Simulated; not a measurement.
# Br_i in SrBr₂: formation energy and charge states

A Br interstitial, placed in a void with 9 neighbours (Br_i) in SrBr₂ (Pnma), in a supercell of 48 atoms. The energies are r²SCAN results of an electronic-structure code, at geometries from PBEsol. Formation energies are given under Br-rich conditions. The solid line is the lowest formation energy, dotted lines continue each charge state, and the slope is the charge.

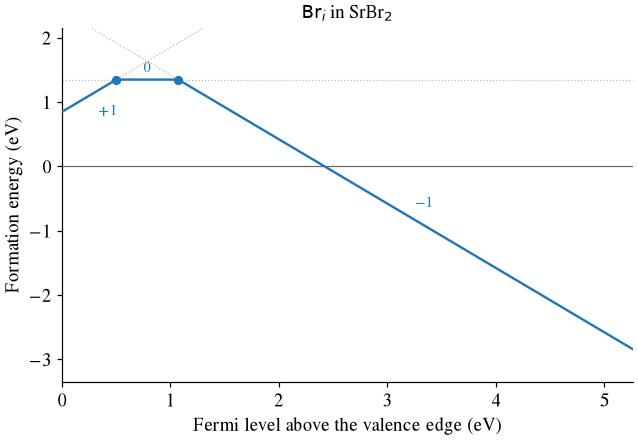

## Questions

1. Which charge state is the lowest with the Fermi level 3.2 eV above the valence edge, and what does the defect cost there?
2. Where is the level ε(+1/0)?
3. Does it act as a donor or an acceptor when the Fermi level is in the middle of the gap?

## Answers

1. −1, at −0.78 eV.
2. 0.50 eV above the valence edge, which is 4.77 eV below the conduction edge.
3. As an acceptor: it is negatively charged.

Where a line runs below zero the crystal would take up the defect until the Fermi level has moved. Charge states from +1 to −1 were run. Only this site was run; in some charge states another one may be lower. The corrections for finite cell size reach 0.42 eV. The gap is 5.27 eV in r²SCAN, as a rule still less than the measured one. Whether SrBr₂ takes this structure at room conditions isn't tested here. Each limit is set by that element alone; where another compound of these elements is stable, the true range is narrower.

Unless a measurement is named, the values are calculated.

Wall times in the study that this comes from, which may hold more runs than are used here, all on 4 threads of Arm Neoverse V1, shared host:

| run | level | formula | atoms | charge | k-mesh | cutoff | wall time |
| --- | --- | --- | --- | --- | --- | --- | --- |
| SCF | r2SCAN | Sr16Br33 | 49 | -1 | 1×1×1 | 500 eV | 28 s |
| SCF | r2SCAN, spin-polarised | Sr16Br33 | 49 | 0 | 1×1×1 | 500 eV | 1.7 min |
| SCF | r2SCAN | Sr16Br33 | 49 | +1 | 1×1×1 | 500 eV | 30 s |
| SCF | r2SCAN | SrBr2 | 48 | 0 | 1×1×1 | 500 eV | 37 s |
| place-levels (post-processing) | r2SCAN | Sr16Br33 | 49 | 0 | – | – | 0.33 s |

Each time is that of one step. Some steps read the files of earlier runs, which need not all be listed here.
